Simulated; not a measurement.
## V_O in ThSiO4 (I4_1/amd), charge +1

Aim: the structure, spin and electronic states of V_O in ThSiO4 (I4_1/amd) with charge +1. The model is a cell of 48 host atoms with 1 O taken out.

Method: plane-wave PAW DFT, r2SCAN; relaxation and single points of a defect supercell at fixed charge in a uniform background.

## 1. The starting structure

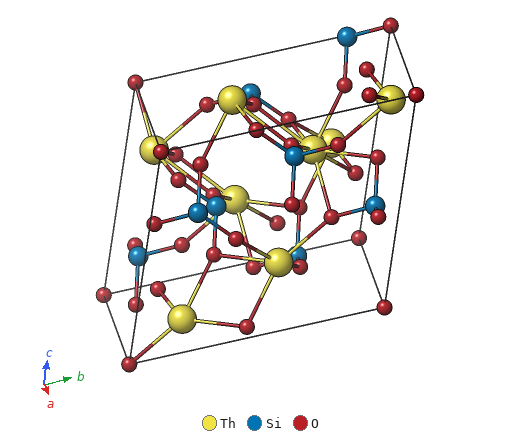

Start, viewed slightly off an axis; thorium yellow, silicon blue, oxygen red. Bonds to atoms that aren't drawn are left out. Some periodic images of atoms are drawn too.

The cell holds 47 atoms: 8 Th, 8 Si and 31 O. Its edges and angles: a = 9.549 Å, b = 9.549 Å, c = 10.113 Å, α = 58.0°, β = 58.0°, γ = 64.0°. It derives from ThSiO4 (space group I4_1/amd). Nearest the centre at fractional (0.494, 0.671, 0.506): Si11 at 1.64 Å, Th6 at 2.38 Å, Th4 at 2.47 Å, O30 at 2.52 Å, O33 at 2.75 Å, O46 at 2.75 Å, O42 at 2.86 Å, O20 at 3.07 Å. The cell carries charge +1.

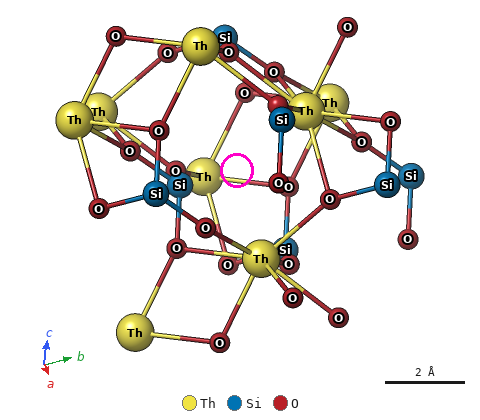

The atoms within 5 Å of the centre. A ring marks the centre wherever it is empty.

Known beforehand: the electronic dielectric constant, (3.70, 3.70, 3.93), and the static one, (14.53, 14.53, 12.47), computed on the host (DFPT, PBEsol, on the r2SCAN cell), and a cell off the functional's own equilibrium shifts the ionic part.

The cell's shortest repeat is 9.5 Å.

Spin is on, and the cell's moment is fixed at 1 μB.

## 2. Geometry, r2SCAN

Random displacements of about 0.08 Å break the site symmetry at the start, so that the relaxation can reach a distorted minimum if there is one. Forces are taken at the zone centre alone. The cell holds 1 electron fewer than the neutral one, with a uniform background that keeps it neutral on the whole. The electron count is odd, so at least one spin is unpaired; this run locks the moment at 1 μB.

The input, qp1_M1.relax/input.yaml:

```yaml
crystal:
  lattice:
    - [0.0, 7.1510808, 6.32788524]
    - [7.1510808, 0.0, 6.32788524]
    - [7.1510808, 7.1510808, 0.0]
  atoms:
    - { symbol: Th, position: [0.0, 0.0, 0.5] }
    - { symbol: Th, position: [0.25, 0.25, 0.75] }
    - { symbol: Th, position: [0.5, 0.5, 0.0] }
    - { symbol: Th, position: [0.75, 0.75, 0.25] }
    - { symbol: Th, position: [0.125, 0.625, 0.375] }
    - { symbol: Th, position: [0.375, 0.875, 0.625] }
    - { symbol: Th, position: [0.625, 0.125, 0.875] }
    - { symbol: Th, position: [0.875, 0.375, 0.125] }
    - { symbol: Si, position: [0.0, 0.0, 0.0] }
    - { symbol: Si, position: [0.25, 0.25, 0.25] }
    - { symbol: Si, position: [0.5, 0.5, 0.5] }
    - { symbol: Si, position: [0.75, 0.75, 0.75] }
    - { symbol: Si, position: [0.125, 0.625, 0.875] }
    - { symbol: Si, position: [0.375, 0.875, 0.125] }
    - { symbol: Si, position: [0.625, 0.125, 0.375] }
    - { symbol: Si, position: [0.875, 0.375, 0.625] }
    - { symbol: O, position: [0.24447616, 0.42069318, 0.25552384] }
    - { symbol: O, position: [0.49447616, 0.67069318, 0.50552384] }
    - { symbol: O, position: [0.74447616, 0.92069318, 0.75552384] }
    - { symbol: O, position: [0.99447616, 0.17069318, 0.00552384] }
    - { symbol: O, position: [0.11947616, 0.79569318, 0.70430682] }
    - { symbol: O, position: [0.36947616, 0.04569318, 0.95430682] }
    - { symbol: O, position: [0.61947616, 0.29569318, 0.20430682] }
    - { symbol: O, position: [0.86947616, 0.54569318, 0.45430682] }
    - { symbol: O, position: [0.04569318, 0.36947616, 0.63052384] }
    - { symbol: O, position: [0.29569318, 0.61947616, 0.88052384] }
    - { symbol: O, position: [0.54569318, 0.86947616, 0.13052384] }
    - { symbol: O, position: [0.79569318, 0.11947616, 0.38052384] }
    - { symbol: O, position: [0.17069318, 0.99447616, 0.82930682] }
    - { symbol: O, position: [0.42069318, 0.24447616, 0.07930682] }
    - { symbol: O, position: [0.67069318, 0.49447616, 0.32930682] }
    - { symbol: O, position: [0.92069318, 0.74447616, 0.57930682] }
    - { symbol: O, position: [0.07930682, 0.25552384, 0.24447616] }
    - { symbol: O, position: [0.32930682, 0.50552384, 0.49447616] }
    - { symbol: O, position: [0.57930682, 0.75552384, 0.74447616] }
    - { symbol: O, position: [0.82930682, 0.00552384, 0.99447616] }
    - { symbol: O, position: [0.20430682, 0.88052384, 0.29569318] }
    - { symbol: O, position: [0.45430682, 0.13052384, 0.54569318] }
    - { symbol: O, position: [0.70430682, 0.38052384, 0.79569318] }
    - { symbol: O, position: [0.95430682, 0.63052384, 0.04569318] }
    - { symbol: O, position: [0.13052384, 0.45430682, 0.86947616] }
    - { symbol: O, position: [0.38052384, 0.70430682, 0.11947616] }
    - { symbol: O, position: [0.63052384, 0.95430682, 0.36947616] }
    - { symbol: O, position: [0.88052384, 0.20430682, 0.61947616] }
    - { symbol: O, position: [0.00552384, 0.82930682, 0.17069318] }
    - { symbol: O, position: [0.25552384, 0.07930682, 0.42069318] }
    - { symbol: O, position: [0.50552384, 0.32930682, 0.67069318] }
    - { symbol: O, position: [0.75552384, 0.57930682, 0.92069318] }
  supercell: [1, 1, 1]
  defects: [{ vacancy: 17 }]
total_charge: 1
basis:
  ecutwfc: 500
  xc_grid: 2
hamiltonian:
  xc: r2scan
kpoints:
  mp_grid: { grid: [1, 1, 1] }
magnetization:
  spin_polarized: true
  initial_magnetization: 1
  spin_locking: { lock_magnetization: hard }
scf:
  occupations: { method: fixed }
  max_iter: 60
output:
  forces: true
  charged_corrections: { epsilon: [3.7, 3.7, 3.93], static_epsilon: [14.53, 14.53, 12.47] }
relax:
  f_tol: 0.03
  max_steps: 80
  random_displacement: { amplitude: 0.08, seed: 8126 }
checkpoint:
  write: "../qp1_M1.relax.run"
  compress: false
  write_wavefunctions: true
  write_every: 100000
```

The run is started by

```bash
$ dft run input.yaml --threads 4 --pin off --max-ram 7536MiB --backend cpu --events-out ev --progress --plain --runs-dir out
```

Numbers of over 12 decimals in the logs are rounded to 6 here.

Log:

```text
[... repeated set-up lines and file paths are left out, and long positions are rounded to six places ...]
Warning: This run holds its total moment fixed (magnetization.spin_locking.lock_magnetization: hard) and mixes its density by anderson or broyden (scf.mixing.algorithm, typed or taken by auto). [...]
Engine: dft, aarch64-unknown-linux-gnu
Pseudopotentials: kind: paw
Pseudopotential: Th, paw, valence charge 12, recommended cutoff 500 eV (meta_gga), Th.paw
Pseudopotential: Si, paw, valence charge 4, recommended cutoff 500 eV (meta_gga), Si.paw
Pseudopotential: O, paw, valence charge 6, recommended cutoff 500 eV (meta_gga), O.paw
Functional definition: r2SCAN
  parameter k0 = 0.174
  parameter k1 = 0.065
  parameter a1 = 4.9479
  exchange = r2scan_x(k0 = k0, k1 = k1, a1 = a1)
  correlation = r2scan_c
Crystal: 47 atoms, lattice volume = 647.190 Å³
Basis set: ecut = 500 eV, 16423 PW (Γ), exchange–correlation on 144×144×150 points (8 copies of the dense FFT grid, shifted against one another)
Bands: 204, of which v1, the nominal top of the filled ones, is band 157 counted from 1 (156 counted from 0)
Symmetry: 1 space group operations
k-points: 1
Non-local potential: Th, projectors of the file, l = 0: 3, l = 1: 2, l = 2: 2, l = 3: 3
Non-local potential: Si, projectors of the file, l = 0: 2, l = 1: 2, l = 2: 2
Non-local potential: O, projectors of the file, l = 0: 2, l = 1: 2, l = 2: 1
PAW form: soft (Blöchl's): semilocal exchange-correlation on the pseudo side does not see the compensation charge
PAW frozen core: Th, regenerated for the run's functional (the file was generated under x = pbe(κ = 0.804, μ = 0.219515), c = pbe(β = 0.066725))
PAW frozen core: Si, regenerated for the run's functional (the file was generated under x = pbe(κ = 0.804, μ = 0.219515), c = pbe(β = 0.066725))
PAW frozen core: O, regenerated for the run's functional (the file was generated under x = pbe(κ = 0.804, μ = 0.219515), c = pbe(β = 0.066725))
PAW one-centre angular grid: Th, 974 points (default); XC on 160 Gauss nodes
PAW one-centre angular grid: Si, 302 points (default); XC on 160 Gauss nodes
PAW one-centre angular grid: O, 302 points (default); XC on 160 Gauss nodes
Initial density: superposition of atomic densities (chi_scale 0.1, normalization cell, long waves kept (reshape's long-wave potential 0.12 eV rms))
Starting moments: Σ|m| = 1 μB on 47 of 47 sites
Initial wavefunctions: pseudopotential atomic-orbital guess
Functional: x = r2scan, c = r2scan; τ floored in thin density (d = 2e-4 eV/Å³)
SCF iter   1: F=—  HF=-128797.042743 eV  |F-HF|=—  |Δ(HF+E_count)|=         —  Δρ=4.12e-2 (↑3.96e-2 ↓4.12e-2)  dr2=5.24e1  dr2_τ=1.63e0  dr2_m=1.00e-1  M=1.000 μB ∫|m|=1.060 μB  β_m=1.20  ethr=3.10e-3  ⟨swp⟩=4.0  Hψ=1335  notcnv=0  defer=83
preconditioner: auto → Resta (q_TF=auto, 2.417 Å⁻¹)  ε∞=4.6  [insulator: Δε(μ)=1.904 eV  Ē_g=13.327 eV  n_scr=160 (ndim 8)  ℏωp=25.2 eV  f_vac=0.000  ε∞_Penn≈4.6]
spin=Collinear: Resta preconditioning applied to the charge; magnetization (m = ρ↑ − ρ↓) channel mixes plain (no charge-response kernel on spin).
SCF iter   2: F=—  HF=-128790.057377 eV  |F-HF|=—  |Δ(HF+E_count)|=    6.99e0  Δρ=2.49e-2 (↑2.48e-2 ↓2.49e-2)  dr2=2.13e1  dr2_τ=1.71e-1  dr2_m=1.60e-3  M=1.000 μB ∫|m|=1.068 μB  β_m=1.20  ethr=3.10e-3  ⟨swp⟩=4.0  Hψ=738  notcnv=0  defer=86  κ⁻¹=1.0e0(r=1)
SCF iter   3: F=—  HF=-128788.506614 eV  |F-HF|=—  |Δ(HF+E_count)|=    1.55e0  Δρ=1.41e-2 (↑1.39e-2 ↓1.41e-2)  dr2=4.93e0  dr2_τ=4.71e-2  dr2_m=3.06e-3  M=1.000 μB ∫|m|=1.114 μB  β_m=1.20  ethr=3.10e-3  ⟨swp⟩=4.0  Hψ=684  notcnv=0  defer=86  κ⁻¹=1.0e-1(r=2)
SCF iter   4: F=—  HF=-128788.490992 eV  |F-HF|=—  |Δ(HF+E_count)|=   1.56e-2  Δρ=7.08e-3 (↑6.94e-3 ↓7.08e-3)  dr2=9.36e-1  dr2_τ=1.50e-2  dr2_m=1.22e-3  M=1.000 μB ∫|m|=1.080 μB  β_m=1.20  ethr=1.57e-3  ⟨swp⟩=4.5  Hψ=589  notcnv=0  defer=90  κ⁻¹=2.4e-2(r=3)
SCF iter   5: F=—  HF=-128788.525179 eV  |F-HF|=—  |Δ(HF+E_count)|=   3.42e-2  Δρ=2.35e-3 (↑2.35e-3 ↓2.28e-3)  dr2=1.65e-1  dr2_τ=1.70e-3  dr2_m=4.84e-4  M=1.000 μB ∫|m|=1.081 μB  β_m=1.20  ethr=2.99e-4  ⟨swp⟩=4.0  Hψ=512  notcnv=0  defer=90  κ⁻¹=1.4e-3(r=4)
SCF iter   6: F=—  HF=-128788.539679 eV  |F-HF|=—  |Δ(HF+E_count)|=   1.45e-2  Δρ=1.06e-3 (↑1.02e-3 ↓1.06e-3)  dr2=2.90e-2  dr2_τ=3.23e-4  dr2_m=9.07e-4  M=1.000 μB ∫|m|=1.084 μB  β_m=1.20  ethr=5.26e-5  ⟨swp⟩=4.0  Hψ=579  notcnv=0  defer=91  κ⁻¹=6.7e-4(r=5)
SCF iter   7: F=—  HF=-128788.545920 eV  |F-HF|=—  |Δ(HF+E_count)|=   6.24e-3  Δρ=5.88e-4 (↑5.88e-4 ↓5.59e-4)  dr2=5.11e-3  dr2_τ=1.13e-4  dr2_m=4.55e-5  M=1.000 μB ∫|m|=1.074 μB  β_m=1.20  ethr=9.26e-6  ⟨swp⟩=4.5  Hψ=547  notcnv=0  defer=91  κ⁻¹=6.6e-5(r=6)
SCF iter   8: F=—  HF=-128788.547506 eV  |F-HF|=—  |Δ(HF+E_count)|=   1.59e-3  Δρ=2.79e-4 (↑2.58e-4 ↓2.79e-4)  dr2=1.24e-3  dr2_τ=2.36e-5  dr2_m=3.19e-5  M=1.000 μB ∫|m|=1.075 μB  β_m=1.20  ethr=1.63e-6  ⟨swp⟩=2.0  Hψ=629  notcnv=0  defer=91  κ⁻¹=2.3e-5(r=7)
SCF iter   9: F=—  HF=-128788.548042 eV  |F-HF|=—  |Δ(HF+E_count)|=   5.36e-4  Δρ=9.73e-5 (↑8.84e-5 ↓9.73e-5)  dr2=1.46e-4  dr2_τ=4.56e-6  dr2_m=5.44e-6  M=1.000 μB ∫|m|=1.072 μB  β_m=1.20  ethr=3.96e-7  ⟨swp⟩=2.0  Hψ=563  notcnv=0  defer=91  κ⁻¹=8.7e-6(r=8)
SCF iter  10: F=—  HF=-128788.548132 eV  |F-HF|=—  |Δ(HF+E_count)|=   9.02e-5  Δρ=4.47e-5 (↑4.47e-5 ↓4.44e-5)  dr2=3.29e-5  dr2_τ=8.24e-7  dr2_m=2.19e-7  M=1.000 μB ∫|m|=1.071 μB  β_m=1.20  ethr=4.68e-8  ⟨swp⟩=2.0  Hψ=621  notcnv=0  defer=91  κ⁻¹=1.6e-6(r=8)
SCF iter  11: F=-128788.548151 eV  HF=-128788.548145 eV  |F-HF|=6.49e-6  |Δ(HF+E_count)|=   1.24e-5  Δρ=2.62e-5 (↑2.62e-5 ↓2.62e-5)  dr2=1.19e-5  dr2_τ=2.57e-7  dr2_m=5.44e-8  M=1.000 μB ∫|m|=1.071 μB  ethr=7.19e-9  ⟨swp⟩=3.5  Hψ=1043  notcnv=0
SCF 1 converged in 11 iterations: F = -128788.548151 eV  dr2 = 1.19e-5
  greatest PAW one-centre occupation: 0.974 electrons in one spin orbital (limit 2), on the Th atom at site 3 (counted from 0), in its partial waves of l = 0
relax step   1: F+E_penalty+E_count = -128788.54815123 eV  Δ(F+E_penalty+E_count) = +0.000e0 eV  max|allowed force component| = 6.117e0 eV/Å  Δτ_max = 0.0000 Å  (11 SCF iters, dr2 threshold 2.25e-5 eV, accepted)
[... the SCF cycles and remarks between the steps are left out from here to the last step ...]
relax step   2: F+E_penalty+E_count = -128790.64005235 eV  Δ(F+E_penalty+E_count) = -2.092e0 eV  max|allowed force component| = 4.148e0 eV/Å  Δτ_max = 0.1949 Å  (8 SCF iters, dr2 threshold 1.00e-4 eV, accepted)
[...]
SCF iter   3: F=—  HF=-128792.039547 eV  |F-HF|=—  |Δ(HF+E_count)|=   5.08e-5  Δρ=1.22e-4 (↑1.22e-4 ↓1.22e-4)  dr2=2.34e-4  dr2_τ=4.23e-6  dr2_m=2.02e-7  M=1.000 μB ∫|m|=1.062 μB  β_m=1.20  ethr=2.10e-7  ⟨swp⟩=1.5  Hψ=322  notcnv=0  defer=89  κ⁻¹=2.1e-2(r=2)
SCF iter   4: F=—  HF=-128792.039571 eV  |F-HF|=—  |Δ(HF+E_count)|=   2.43e-5  Δρ=2.70e-5 (↑2.64e-5 ↓2.70e-5)  dr2=1.19e-5  dr2_τ=2.10e-7  dr2_m=8.35e-8  M=1.000 μB ∫|m|=1.062 μB  β_m=1.20  ethr=7.48e-8  ⟨swp⟩=2.0  Hψ=610  notcnv=0  defer=88  κ⁻¹=6.7e-4(r=3)
SCF iter   5: F=—  HF=-128792.039328 eV  |F-HF|=—  |Δ(HF+E_count)|=   2.44e-4  Δρ=1.54e-5 (↑1.54e-5 ↓1.52e-5)  dr2=3.96e-6  dr2_τ=6.84e-8  dr2_m=1.70e-8  M=1.000 μB ∫|m|=1.062 μB  β_m=1.20  ethr=3.80e-9  ⟨swp⟩=2.0  Hψ=496  notcnv=0  defer=88  κ⁻¹=3.1e-4(r=4)
SCF iter   6: F=—  HF=-128792.039329 eV  |F-HF|=—  |Δ(HF+E_count)|=   1.78e-6  Δρ=7.35e-6 (↑7.10e-6 ↓7.35e-6)  dr2=8.97e-7  dr2_τ=1.68e-8  dr2_m=6.49e-9  M=1.000 μB ∫|m|=1.062 μB  β_m=1.20  ethr=1.27e-9  ⟨swp⟩=2.0  Hψ=485  notcnv=0  defer=88  κ⁻¹=6.6e-5(r=5)
SCF iter   7: F=—  HF=-128792.039330 eV  |F-HF|=—  |Δ(HF+E_count)|=   5.39e-7  Δρ=2.61e-6 (↑2.60e-6 ↓2.61e-6)  dr2=1.22e-7  dr2_τ=2.69e-9  dr2_m=1.78e-9  M=1.000 μB ∫|m|=1.062 μB  β_m=1.20  ethr=2.87e-10  ⟨swp⟩=2.0  Hψ=583  notcnv=0  defer=88  κ⁻¹=1.4e-5(r=6)
SCF iter   8: F=-128792.039330 eV  HF=-128792.039330 eV  |F-HF|=1.75e-8  |Δ(HF+E_count)|=   1.04e-7  Δρ=1.50e-6 (↑1.50e-6 ↓1.50e-6)  dr2=3.98e-8  dr2_τ=6.51e-10  dr2_m=7.66e-11  M=1.000 μB ∫|m|=1.062 μB  ethr=3.19e-11  ⟨swp⟩=3.5  Hψ=1043  notcnv=0
SCF 5 converged in 8 iterations: F = -128792.039330 eV  dr2 = 3.98e-8
relax step   5: F+E_penalty+E_count = -128792.03932996 eV  Δ(F+E_penalty+E_count) = -7.182e-4 eV  max|allowed force component| = 2.131e-2 eV/Å  Δτ_max = 0.0092 Å  (8 SCF iters, accepted)
NSCF: frozen V_eff on 1 k-points
the band table was solved once a step of the walk had ended and its energy, with any forces and stress, was formed, with the checks that follow a solve (2112 applications of the Hamiltonian). They found nothing against the state; [...]
iter 1 solved again at ethr=1.27e-11 eV; its pass at ethr=3.10e-3 eV (dr2=3.99e-8 eV) is discarded
SCF iter   1: F=—  HF=-128792.039330 eV  |F-HF|=—  |Δ(HF+E_count)|=         —  Δρ=1.50e-6 (↑1.50e-6 ↓1.49e-6)  dr2=3.99e-8  dr2_τ=6.50e-10  dr2_m=7.68e-11  M=1.000 μB ∫|m|=1.062 μB  β_m=1.20  ethr=1.27e-11  ⟨swp⟩=1.0  Hψ=1136  notcnv=0
SCF iter   2: F=-128792.039330 eV  HF=-128792.039330 eV  |F-HF|=1.23e-8  |Δ(HF+E_count)|=   8.51e-9  Δρ=1.11e-6 (↑1.11e-6 ↓1.11e-6)  dr2=2.37e-8  dr2_τ=3.50e-10  dr2_m=2.47e-12  M=1.000 μB ∫|m|=1.062 μB  ethr=1.27e-11  ⟨swp⟩=2.0  Hψ=729  notcnv=0
SCF 6 converged in 2 iterations: F = -128792.039330 eV  dr2 = 2.37e-8
NSCF: frozen V_eff on 1 k-points
the band table was solved once a step of the walk had ended and its energy, with any forces and stress, was formed, with the checks that follow a solve (1378 applications of the Hamiltonian). They found nothing against the state; [...]
SCF converged after 2 iterations
Stability not checked: this state was not tested for a lower state beside it, because the mixer in use, unlike msr1, does not test its closes by its own steps (another_mixer; see scf.mixing.algorithm and scf.lower_state_search)
Magnetization: 1.0000 μB (157.0000 up, 156.0000 down)
Absolute magnetization: 1.0666 μB (∫|ρ↑−ρ↓|, with the PAW one-centre terms)
Spin contamination: 0.0028 ħ² per cell (⟨S²⟩ above its minimum at these occupations)
Per-site moments (μB) at R_I (Å): [(4.646897744910641e-6, 0.980174), (0.0018944, 0.969510), (4.600261456641352e-6, 0.980184), [... 44 left out ...]
Free energy (F): -128792.039330 eV
Harris-Foulkes:  -128792.039330 eV  (|F-HF|=1.23e-8)
Internal energy: -128792.039330 eV  (E = F + TS)
E sigma→0 (E₀):  -128792.039330 eV
Fermi energy:    8.548769 (↑ 8.548769, ↓ 7.063623) eV
--- Per-component energies (eV) ---
  E_band       = -652.278835
  E_kinetic    = 7695.435201
  E_local      = -15659.247906  (includes V_loc(G=0)·N_el)
  E_nonlocal   = 2887.514759
  E_hartree    = 5455.822918
  E_xc         = -5702.842774
  E_vxc        = -5288.202828  (∫ρ·V_xc dr)
  E_paw        = -105719.036814  (= ΣΔE_a)
  E_vpaw       = -1512.906929  (= ΣTr[D̂ρ^β])
  E_aug_tail   = 0.033938  (compensation charges beyond the density's cutoff)
  E_vtau       = 313.449162  (kinetic-family band-sum trace: ∫τ·v_τ [+ j·A + Jᵃ·Aᵃ] dr)
  E_ewald      = -17749.299414
  E_core_change = -0.419238  (= ΣΔE_core)
  E_smearing   = -0.000000  (= −TS)
  E_closure    = -0.000000  (closes the sum)
  E_deformation_potential = 17.228516  (in the stress; not in F)
  Σ components = -128792.039330   (vs F -128792.039330, Δ=0.00e0)
--- Forces (eV/Å), atoms counted from 1 ---
  atom   1  Th    -0.00281291     0.00046483    -0.00173034
  atom   2  Th     0.00386203     0.00021449    -0.00014463
  [... 1 atom left out ...]
  atom   4  Th    -0.00212310     0.00026575     0.00303436
  [... 1 atom left out ...]
  atom   6  Th     0.00167628    -0.00015445    -0.00469132
  [... 4 atoms left out ...]
  atom  11  Si     0.02131103     0.00006533     0.01071218
  [... 8 atoms left out ...]
  atom  20  O      0.00191492     0.00062471    -0.00124132
  [... 4 atoms left out ...]
  atom  25  O      0.00145443    -0.00009939    -0.00139206
  atom  26  O     -0.00075462    -0.00072014     0.00241266
  [... 3 atoms left out ...]
  atom  30  O     -0.00529899    -0.00033035     0.00389095
  [... 2 atoms left out ...]
  atom  33  O     -0.00508493    -0.00266939    -0.00375983
  [... 8 atoms left out ...]
  atom  42  O      0.00027551    -0.00012878     0.00309911
  [... 3 atoms left out ...]
  atom  46  O     -0.00459991     0.00359976    -0.00408694
  [... 1 atom left out ...]
  max |Σ_I F_I| component: 8.27e-4 eV/Å
--- Charged-cell corrections in eV (Makov–Payne, q = +1.000 e, ε = [14.530, 14.530, 12.470]) ---
  F (periodic)     = -128792.039330  (uncorrected; the corrections below are reported, never added to it)
  E_corr1          = +0.174104  (monopole, q²α_M/2ε̄L, of the cell on which ε is isotropic)
  F Makov-Payne    = -128791.865226  (F + E_corr1; no measured alignment; for a localised charge, not one spread in a band: unchecked)
  no potential alignment in this run, which stands beside a crystal: run the host's input off dft write-host-input, and read the two finished runs by dft place-levels (neither reads a slab, a wire or a sheet, whose cell leaves a vacuum)
--- Band table (eV) ---
  k-point 0 ↑: bands = ["-30.4581", "-30.3742", "-30.2933", "-30.2697", [... 196 left out ...] "13.7983", "13.8107", "13.8133", "13.8470"]
  k-point 0 ↓: bands = ["-30.4422", "-30.3566", "-30.2894", "-30.2660", [... 196 left out ...] "13.8004", "13.8160", "13.8174", "13.8512"]
--- Relaxed structure (5 steps of the walk, 5 accepted, 0 SCFs on fresh bases) ---
  F+E_penalty+E_count = -128792.03932996 eV   max|allowed force component| = 2.131e-2 eV/Å
  atoms:
    - { symbol: Th, position: [-0.003030, 0.000581, 0.501163] }
    - { symbol: Th, position: [0.248427, 0.248900, 0.750678] }
    [... 1 atom left out ...]
    - { symbol: Th, position: [0.760272, 0.749984, 0.238829] }
    [... 1 atom left out ...]
    - { symbol: Th, position: [0.371051, 0.881081, 0.628108] }
    [... 4 atoms left out ...]
    - { symbol: Si, position: [0.501596, 0.490725, 0.497509] }
    [... 8 atoms left out ...]
    - { symbol: O, position: [0.128121, 0.791944, 0.696782] }
    [... 4 atoms left out ...]
    - { symbol: O, position: [0.302336, 0.617737, 0.871050] }
    - { symbol: O, position: [0.541667, 0.867505, 0.139373] }
    [... 3 atoms left out ...]
    - { symbol: O, position: [0.671542, 0.499943, 0.327568] }
    [... 2 atoms left out ...]
    - { symbol: O, position: [0.329673, 0.503346, 0.492469] }
    [... 8 atoms left out ...]
    - { symbol: O, position: [0.627217, 0.947532, 0.371938] }
    [... 3 atoms left out ...]
    - { symbol: O, position: [0.506652, 0.326369, 0.669416] }
    [... 1 atom left out ...]
```

Wall time 87 s (4 threads of Arm Neoverse V1, shared host); peak memory 1.5 GiB; 5.7 min of CPU time.

(Continued in part 2 of 2.)

[Logs are printed without paths, hosts, clocks, repeated set-up lines and the standing remarks that a program may print on its own settings, such as how far it seeks lower states.]

[Hosts, paths, dates, database ids (printed as entryN), source tags and the programs' standing remarks are cut or masked in the printed files.]

[A defect's name tells the site on which it was built; relaxed atoms can leave that site.]

[For some hosts the program warned that the k-mesh of the response run may be too coarse for force constants and the static dielectric constant; such warnings are not shown here.]
